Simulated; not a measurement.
## Run report: SrCdSiS$_{4}$, geometry relaxation (part 1 of 2)

- system: SrCdSiS$_{4}$ (Ama2, 14 atoms in the cell)
- method: DFT, PBE, plane-wave PAW, default files, scalar-relativistic, no spin polarisation

Its volume is 1.04 times that of the source entry. It belongs to a series of runs on one base structure; here: volume scaled by 1.04, ions relaxed. Figures and captions count atoms from 1; the log counts them from 0 in places.

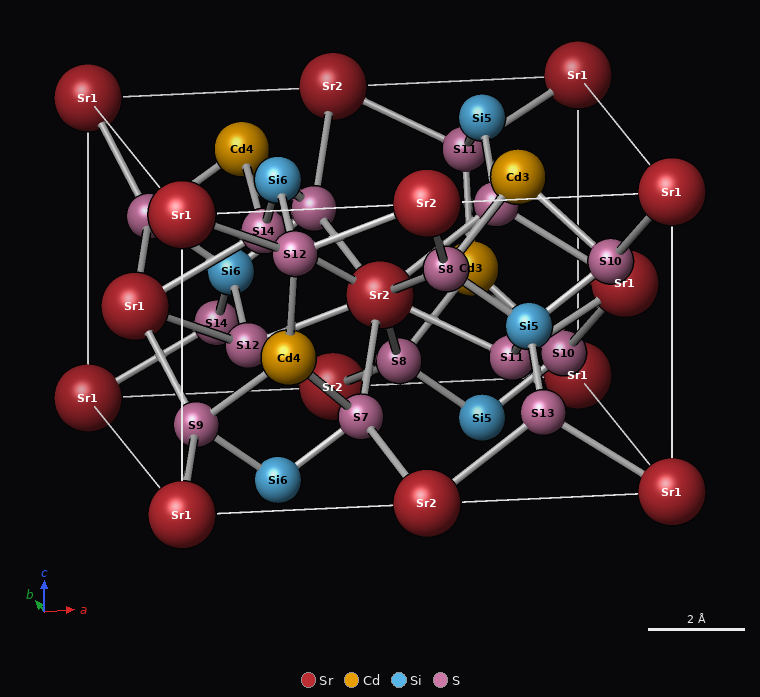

**Figure 1.** The structure as given in the input (ball-and-stick view of the cell 2 times as large as that of the calculation, set on its symmetry axes, seen slightly off an axis; atoms are numbered from 1 in the order of the input).

**Results in brief**

| quantity | value |
| --- | --- |
| outcome | converged |
| space group (tolerance 0.01 Å) | Ama2 (40) |
| electrons treated | 116 |
| free energy | −32101.4127 eV |
| Fermi energy | 6.721 eV |
| gap on the k-point mesh | 2.79 eV |
| pressure | −0.02 GPa |
| final volume | 345.86 Å³ |
| field gradient V_zz (10²¹ V/m²) | Sr −3.81, Sr −3.81, Cd −9.86, Cd −9.86, Si −0.93, Si −0.93, S 9.54, S 9.54 (the first 8 of 14 sites) |
| largest force (length of the vector) at the end | 0.016 eV/Å |
| final cell | a = 10.417 Å, b = 6.073 Å, c = 6.073 Å, α = 115.80°, β = 90.00°, γ = 90.00° |
| hardware | 1 thread of Arm Neoverse V2, 128 GiB of memory available, shared host |
| wall time | 3.5 min |
| peak memory | 0.8 GiB |

**Notes**

The program warns: the field gradients leave out spin–orbit coupling; the SCF threshold is looser than advised for the printed stress.

**Input file**
```yaml
crystal:
  lattice:
    - [10.417406306, 0.0, 0.0]
    - [0.0, 5.1443675309, 3.2268620432]
    - [0.0, -5.1443675309, 3.2268620432]
  atoms:
    - { symbol: Sr, position: [0.0, 0.001805755, 0.001805755] }
    - { symbol: Sr, position: [0.5, 0.001805755, 0.001805755] }
    - { symbol: Cd, position: [0.75, 0.2740236527, 0.608818719] }
    - { symbol: Cd, position: [0.25, 0.608818719, 0.2740236527] }
    - { symbol: Si, position: [0.75, 0.7065911703, 0.2712236976] }
    - { symbol: Si, position: [0.25, 0.2712236976, 0.7065911703] }
    - { symbol: S, position: [0.4180532017, 0.4642874547, 0.9132238232] }
    - { symbol: S, position: [0.5819467983, 0.9132238232, 0.4642874547] }
    - { symbol: S, position: [0.0819467983, 0.4642874547, 0.9132238232] }
    - { symbol: S, position: [0.9180532017, 0.9132238232, 0.4642874547] }
    - { symbol: S, position: [0.75, 0.7130085423, 0.9136826943] }
    - { symbol: S, position: [0.25, 0.9136826943, 0.7130085423] }
    - { symbol: S, position: [0.75, 0.325553029, 0.1928044289] }
    - { symbol: S, position: [0.25, 0.1928044289, 0.325553029] }
kpoints:
  mp_grid: { grid: [3, 5, 5] }
scf:
  occupations: { method: fermi_dirac, width: 0.02 }
hamiltonian:
  xc: pbe
  pseudopotentials: { kind: paw }
output:
  forces: true
  stress: true
  populations: true
  efg:
    quadrupole_moments_barn: { Sr: 0.305, S: -0.0694 }
    contact_densities: true
  write_density: true
  write_potential: true
  elf: true
  volumetric_format: npy
relax:
  f_tol: 0.02
  max_steps: 60
```

Launch command:
```bash
dft run input.yaml --threads 1 --pin off --max-ram 3072MiB --backend cpu --events-out ev --progress --plain --runs-dir out
```

**What the program printed**
```
Warning: output.stress: scf.convergence.dr2_threshold = 1e-7 eV (the SCF's general default) is looser than the 1.4e-9 eV advised for a printed stress (1e-10 eV for each atom of the cell: 14). What an SCF threshold leaves in a stress goes as its square root, and in the free energy as the threshold itself, and one threshold admits the most on a small cell: of the crystals measured, under no hybrid functional and no lock of the moments, on runs that ended without the residual-converged pass, on stresses that held no estimate of that error, the worst erred by over 100 MPa in a component at 1e-7 eV an atom and by under 5 at 1e-10. Every solve of this run answers to scf.convergence.dr2_threshold, and the tensor of one is reported: a single SCF on the reported geometry and on this run's grids (its basis.xc_grid and basis.ecutrho_ratio typed), with scf.convergence.dr2_threshold at 1.4e-9 eV or tighter, prints it and tightens no other solve. Else set scf.convergence.dr2_threshold to 1.4e-9 eV or tighter. The threshold is an SCF's pass mark: one that does not reach it within its budget of iterations ends unconverged, or closes short of it on a stop that the run arms, and scf.convergence.dr2_threshold's page says what that costs each kind of run
Sr, Cd: output.efg is read without spin–orbit coupling, which moves field gradients at and beside such atoms by some per cent and up to a factor of two; PAW files take it under magnetization.noncollinear and magnetization.spin_orbit
Engine: dft, aarch64-unknown-linux-gnu
Pseudopotentials: kind: paw
Pseudopotential: Sr, paw, valence charge 10, recommended cutoff 420 eV (normal), Sr.paw
Pseudopotential: Cd, paw, valence charge 20, recommended cutoff 420 eV (normal), Cd.paw
Pseudopotential: Si, paw, valence charge 4, recommended cutoff 420 eV (normal), Si.paw
Pseudopotential: S, paw, valence charge 6, recommended cutoff 420 eV (normal), S.paw
Functional definition: PBE
  parameter kappa = 0.804
  parameter beta = 0.06672455060314922
  exchange = pbe_x(kappa = kappa, mu = beta*pi^2/3)
  correlation = pbe_c(beta = beta)
Crystal: 14 atoms, lattice volume = 345.861 Å³
Basis set: ecut = 420 eV, 6761 PW (Γ), exchange–correlation on 144×90×90 points (8 copies of the dense FFT grid, shifted against one another)
Bands: 72, of which v1, the nominal top of the filled ones, is band 58 counted from 1 (57 counted from 0)
Symmetry: 4 space group operations
Space group: Ama2 (ITA 40), of the structure as read, at distance tolerance 7.0e-5 Å
k-points: 18 of 75 (time reversal used)
Non-local potential: Sr, projectors of the file, l = 0: 3, l = 1: 2, l = 2: 2
Non-local potential: Cd, projectors of the file, l = 0: 3, l = 1: 2, l = 2: 2, l = 3: 1
Non-local potential: Si, projectors of the file, l = 0: 2, l = 1: 2, l = 2: 2
Non-local potential: S, projectors of the file, l = 0: 2, l = 1: 2, l = 2: 2
PAW form: soft (Blöchl's): semilocal exchange-correlation on the pseudo side does not see the compensation charge
PAW one-centre angular grid: Sr, 110 points (default); XC on 64 Gauss nodes
PAW one-centre angular grid: Cd, 590 points (default); XC on 64 Gauss nodes
PAW one-centre angular grid: Si, 110 points (default); XC on 64 Gauss nodes
PAW one-centre angular grid: S, 110 points (default); XC on 64 Gauss nodes
Initial density: superposition of atomic densities (neutral atoms: chi_scale 0, normalization atom), corrected by the library's trained network
Initial wavefunctions: pseudopotential atomic-orbital guess
Functional: x = pbe(κ = 0.804, μ = 0.2195149727645171), c = pbe(β = 0.06672455060314922)
SCF iter   1: F=—  HF=-32101.368136 eV  |F-HF|=—  |Δ(HF+E_count)|=         —  Δρ=9.86e-4  dr2=2.90e-3  ethr=1.77e-3  ⟨swp⟩=8.8  Hψ=6456  notcnv=0  defer=28
preconditioner: auto → Resta (q_TF=auto, 2.274 Å⁻¹)  ε∞=4.0  [insulator: Δε(μ)=2.710 eV  Ē_g=11.318 eV  σ=0.020 eV  W_gap=1.00  n_scr=66 (ndim 8)  ℏωp=19.6 eV  f_vac=0.046  D(μ)=0.00/eV (n_scr^D=0)  ε∞_Penn≈4.0]
SCF iter   2: F=—  HF=-32101.370545 eV  |F-HF|=—  |Δ(HF+E_count)|=   2.41e-3  Δρ=5.51e-4  dr2=6.01e-4  ethr=2.50e-6  ⟨swp⟩=3.5  Hψ=3173  notcnv=0  defer=124
SCF iter   3: F=—  HF=-32101.371743 eV  |F-HF|=—  |Δ(HF+E_count)|=   1.20e-3  Δρ=1.49e-4  dr2=5.70e-5  ethr=5.18e-7  ⟨swp⟩=2.0  Hψ=2051  notcnv=0  defer=124
SCF iter   4: F=—  HF=-32101.371847 eV  |F-HF|=—  |Δ(HF+E_count)|=   1.05e-4  Δρ=3.59e-5  dr2=4.67e-6  ethr=8.62e-9  ⟨swp⟩=9.4  Hψ=10921  notcnv=0
iter 5 did not close the SCF: its close was put off for the readings that it lacked (scf_convergence_deferred on its scf_iter line)
SCF iter   5: F=-32101.371853 eV  HF=-32101.371853 eV  |F-HF|=5.00e-7  |Δ(HF+E_count)|=   5.49e-6  Δρ=1.67e-5  dr2=9.85e-7  ethr=4.02e-9  ⟨swp⟩=2.0  Hψ=2175  notcnv=0  defer=129
SCF iter   6: F=-32101.371854 eV  HF=-32101.371854 eV  |F-HF|=1.75e-7  |Δ(HF+E_count)|=   7.35e-7  Δρ=4.31e-6  dr2=9.82e-8  ethr=8.49e-10  ⟨swp⟩=8.0  Hψ=9676  notcnv=0
SCF 1 converged in 6 iterations: F = -32101.371854 eV  dr2 = 9.82e-8
  greatest PAW one-centre occupation: 1.000 electrons in one spin orbital (limit 2), on the Cd atom at site 3 (counted from 0), in its partial waves of l = 0
relax step   1: F+E_penalty+E_count = -32101.37185390 eV  Δ(F+E_penalty+E_count) = +0.000e0 eV  max|allowed force component| = 3.670e-1 eV/Å  Δτ_max = 0.0000 Å  (6 SCF iters, dr2 threshold 1.00e-5 eV, accepted)
Initial density: handed on by an earlier stage of this run
Initial wavefunctions: those handed on with the density
iter 1 solved again at ethr=9.92e-6 eV; its pass at ethr=3.10e-3 eV (dr2=1.15e-2 eV) is discarded
SCF iter   1: F=—  HF=-32101.412436 eV  |F-HF|=—  |Δ(HF+E_count)|=         —  Δρ=1.98e-3  dr2=1.40e-2  ethr=9.92e-6  ⟨swp⟩=3.0  Hψ=4651  notcnv=0  defer=129
preconditioner: auto → Resta (q_TF=auto, 2.274 Å⁻¹)  ε∞=4.0  [insulator: Δε(μ)=2.798 eV  Ē_g=11.382 eV  σ=0.020 eV  W_gap=1.00  n_scr=66 (ndim 8)  ℏωp=19.6 eV  f_vac=0.048  D(μ)=0.00/eV (n_scr^D=0)  ε∞_Penn≈4.0]
SCF iter   2: F=—  HF=-32101.409473 eV  |F-HF|=—  |Δ(HF+E_count)|=   2.96e-3  Δρ=9.98e-4  dr2=2.85e-3  ethr=9.92e-6  ⟨swp⟩=2.0  Hψ=1548  notcnv=0  defer=129
SCF iter   3: F=—  HF=-32101.409202 eV  |F-HF|=—  |Δ(HF+E_count)|=   2.71e-4  Δρ=2.04e-4  dr2=1.36e-4  ethr=2.45e-6  ⟨swp⟩=2.0  Hψ=2117  notcnv=0  defer=129
SCF iter   4: F=—  HF=-32101.409219 eV  |F-HF|=—  |Δ(HF+E_count)|=   1.66e-5  Δρ=5.55e-5  dr2=1.12e-5  ethr=1.17e-7  ⟨swp⟩=2.0  Hψ=1834  notcnv=0  defer=129
SCF iter   5: F=-32101.409222 eV  HF=-32101.409221 eV  |F-HF|=7.74e-7  |Δ(HF+E_count)|=   2.13e-6  Δρ=2.14e-5  dr2=1.70e-6  ethr=7.26e-9  ⟨swp⟩=11.0  Hψ=11682  notcnv=0
SCF 2 converged in 5 iterations: F = -32101.409222 eV  dr2 = 1.70e-6
relax step   2: F+E_penalty+E_count = -32101.40922197 eV  Δ(F+E_penalty+E_count) = -3.737e-2 eV  max|allowed force component| = 1.059e-1 eV/Å  Δτ_max = 0.0435 Å  (5 SCF iters, dr2 threshold 8.42e-6 eV, accepted)
SCF iter   1: F=—  HF=-32101.412524 eV  |F-HF|=—  |Δ(HF+E_count)|=         —  Δρ=7.96e-4  dr2=2.02e-3  ethr=1.49e-5  ⟨swp⟩=4.4  Hψ=2857  notcnv=0  defer=130
preconditioner: auto → Resta (q_TF=auto, 2.274 Å⁻¹)  ε∞=3.9  [insulator: Δε(μ)=2.795 eV  Ē_g=11.391 eV  σ=0.020 eV  W_gap=1.00  n_scr=66 (ndim 8)  ℏωp=19.6 eV  f_vac=0.048  D(μ)=0.00/eV (n_scr^D=0)  ε∞_Penn≈3.9]
SCF iter   2: F=—  HF=-32101.412127 eV  |F-HF|=—  |Δ(HF+E_count)|=   3.97e-4  Δρ=4.13e-4  dr2=4.30e-4  ethr=1.74e-6  ⟨swp⟩=2.5  Hψ=2061  notcnv=0  defer=130
SCF iter   3: F=—  HF=-32101.412255 eV  |F-HF|=—  |Δ(HF+E_count)|=   1.28e-4  Δρ=7.09e-5  dr2=1.34e-5  ethr=3.70e-7  ⟨swp⟩=2.0  Hψ=1668  notcnv=0  defer=130
SCF iter   4: F=—  HF=-32101.412258 eV  |F-HF|=—  |Δ(HF+E_count)|=   3.71e-6  Δρ=1.57e-5  dr2=9.06e-7  ethr=1.16e-8  ⟨swp⟩=2.5  Hψ=1914  notcnv=0  defer=130
SCF iter   5: F=-32101.412259 eV  HF=-32101.412259 eV  |F-HF|=2.85e-8  |Δ(HF+E_count)|=   4.41e-7  Δρ=6.58e-6  dr2=1.43e-7  ethr=6.04e-10  ⟨swp⟩=10.3  Hψ=9546  notcnv=0
SCF 3 converged in 5 iterations: F = -32101.412259 eV  dr2 = 1.43e-7
relax step   3: F+E_penalty+E_count = -32101.41225885 eV  Δ(F+E_penalty+E_count) = -3.037e-3 eV  max|allowed force component| = 4.023e-2 eV/Å  Δτ_max = 0.0180 Å  (5 SCF iters, dr2 threshold 7.01e-7 eV, accepted)
SCF iter   1: F=—  HF=-32101.412559 eV  |F-HF|=—  |Δ(HF+E_count)|=         —  Δρ=2.96e-4  dr2=2.34e-4  ethr=1.87e-6  ⟨swp⟩=3.1  Hψ=2746  notcnv=0  defer=130
preconditioner: auto → Resta (q_TF=auto, 2.274 Å⁻¹)  ε∞=3.9  [insulator: Δε(μ)=2.790 eV  Ē_g=11.391 eV  σ=0.020 eV  W_gap=1.00  n_scr=66 (ndim 8)  ℏωp=19.6 eV  f_vac=0.047  D(μ)=0.00/eV (n_scr^D=0)  ε∞_Penn≈3.9]
SCF iter   2: F=—  HF=-32101.412488 eV  |F-HF|=—  |Δ(HF+E_count)|=   7.10e-5  Δρ=1.52e-4  dr2=5.11e-5  ethr=2.02e-7  ⟨swp⟩=2.0  Hψ=1868  notcnv=0  defer=130
SCF iter   3: F=—  HF=-32101.412675 eV  |F-HF|=—  |Δ(HF+E_count)|=   1.87e-4  Δρ=2.62e-5  dr2=2.28e-6  ethr=4.40e-8  ⟨swp⟩=2.0  Hψ=1681  notcnv=0  defer=130
SCF iter   4: F=—  HF=-32101.412675 eV  |F-HF|=—  |Δ(HF+E_count)|=   3.29e-7  Δρ=7.23e-6  dr2=2.20e-7  ethr=1.97e-9  ⟨swp⟩=2.0  Hψ=1631  notcnv=0  defer=130
SCF iter   5: F=-32101.412675 eV  HF=-32101.412675 eV  |F-HF|=1.60e-8  |Δ(HF+E_count)|=   5.93e-8  Δρ=2.21e-6  dr2=2.38e-8  ethr=8.62e-11  ⟨swp⟩=9.0  Hψ=8632  notcnv=0
SCF 4 converged in 5 iterations: F = -32101.412675 eV  dr2 = 2.38e-8
relax step   4: F+E_penalty+E_count = -32101.41267545 eV  Δ(F+E_penalty+E_count) = -4.166e-4 eV  max|allowed force component| = 1.293e-2 eV/Å  Δτ_max = 0.0046 Å  (5 SCF iters, accepted)
```

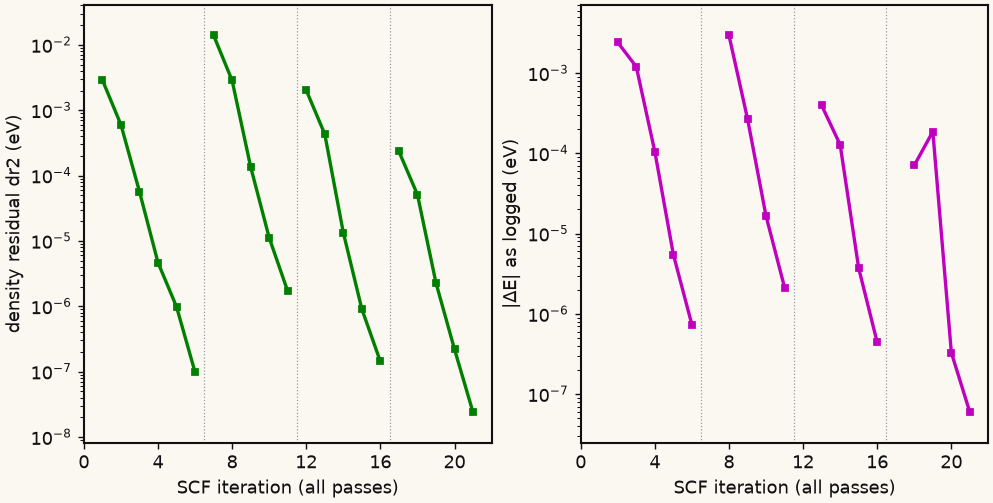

**Figure 2.** Convergence of the self-consistent field: density residual dr2 and size of the energy change against the SCF iteration. The dotted lines part the SCF passes of the relaxation: geometry steps, rejected trials and re-solves on a re-selected basis. The passes take 6, 5, 5 and 5 iterations.

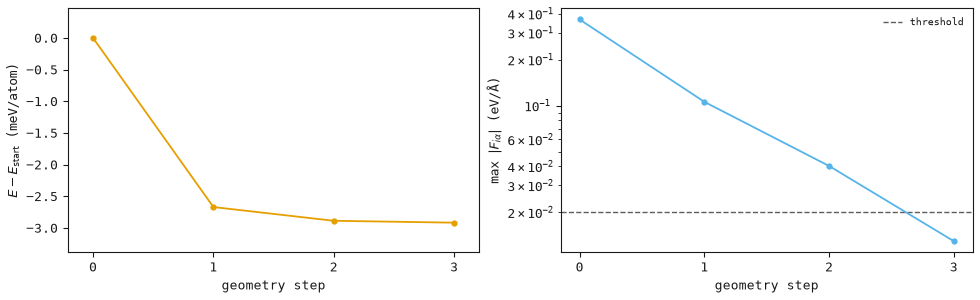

**Figure 3.** Progress of the relaxation, step by step (the first geometry is step 0 here and step 1 in the log).

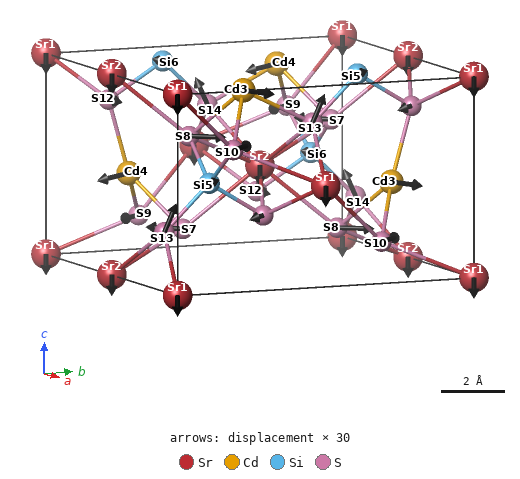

**Figure 4.** The starting structure with the displacements as black arrows, magnified 30 times (ball-and-stick view of the cell 2 times as large as that of the calculation, set on its symmetry axes, seen slightly off an axis). After 3 geometry steps the energy has fallen by 2.9 meV per atom. Largest force component: 0.37 eV/Å at the start, 0.013 eV/Å at the end. The largest moves, 0.041 Å, are those of S7, S8, S9 and S10. Largest moves by element: S 0.041 Å, Cd 0.037 Å, Sr 0.023 Å, Si 0.013 Å. The lattice vectors keep their values. Among the contacts that change: Cd3–S13 2.677 → 2.641 Å, Sr1–S13 3.164 → 3.195 Å, Si5–S10 2.176 → 2.153 Å, Si5–S11 2.188 → 2.168 Å. The space group stays Ama2 (No. 40). (Atoms are counted from 1 in the order of the input.)

```
NSCF: frozen V_eff on 18 k-points
the band table was solved once a step of the walk had ended and its energy, with any forces and stress, was formed, with the checks that follow a solve (7215 applications of the Hamiltonian). They found nothing against the state; the energy, forces and stress were not computed again (output.eigenvalues in the input reference)
SCF converged after 5 iterations
Free energy (F): -32101.412675 eV
Harris-Foulkes:  -32101.412675 eV  (|F-HF|=1.60e-8)
Internal energy: -32101.412675 eV  (E = F + TS)
E sigma→0 (E₀):  -32101.412675 eV
Fermi energy:    6.720614 eV
--- Per-component energies (eV) ---
  E_band       = -1308.737542
  E_kinetic    = 2439.507098
  E_local      = -11616.514216  (includes V_loc(G=0)·N_el)
  E_nonlocal   = 748.008680
  E_hartree    = 4945.926997
  E_xc         = -1590.317200
  E_vxc        = -1564.000041  (∫ρ·V_xc dr)
  E_paw        = -19384.702528  (= ΣΔE_a)
  E_vpaw       = -1207.593774  (= ΣTr[D̂ρ^β])
  E_aug_tail   = 0.000048  (compensation charges beyond the density's cutoff)
  E_ewald      = -7643.321555
  E_smearing   = -0.000000  (= −TS)
  E_closure    = -0.000000  (closes the sum)
  Σ components = -32101.412675   (vs F -32101.412675, Δ=0.00e0)
--- Forces (eV/Å), atoms counted from 1 ---
  atom   1  Sr     0.00000000    -0.00000000    -0.00216176
  atom   2  Sr     0.00000000    -0.00000000    -0.00216176
  atom   3  Cd    -0.00000000     0.00475136    -0.00509475
  atom   4  Cd     0.00000000    -0.00475136    -0.00509475
  atom   5  Si     0.00000000     0.00977005     0.01292385
  atom   6  Si     0.00000000    -0.00977005     0.01292385
  atom   7  S     -0.00066792     0.00388185     0.00182835
  atom   8  S      0.00066792    -0.00388185     0.00182835
  atom   9  S      0.00066792     0.00388185     0.00182835
  atom  10  S     -0.00066792    -0.00388185     0.00182835
  atom  11  S      0.00000000    -0.00316705     0.00000667
  atom  12  S     -0.00000000     0.00316705     0.00000667
  atom  13  S     -0.00000000    -0.00526753    -0.00940001
  atom  14  S      0.00000000     0.00526753    -0.00940001
  max |Σ_I F_I| component: 1.39e-4 eV/Å
--- Stress (GPa, compression-positive) ---
        0.162978      -0.000000      -0.000000
       -0.000000       0.007595       0.000000
       -0.000000       0.000000      -0.239492
  P = ⅓ Tr σ = -0.0230 GPa (-0.230 kbar)
```
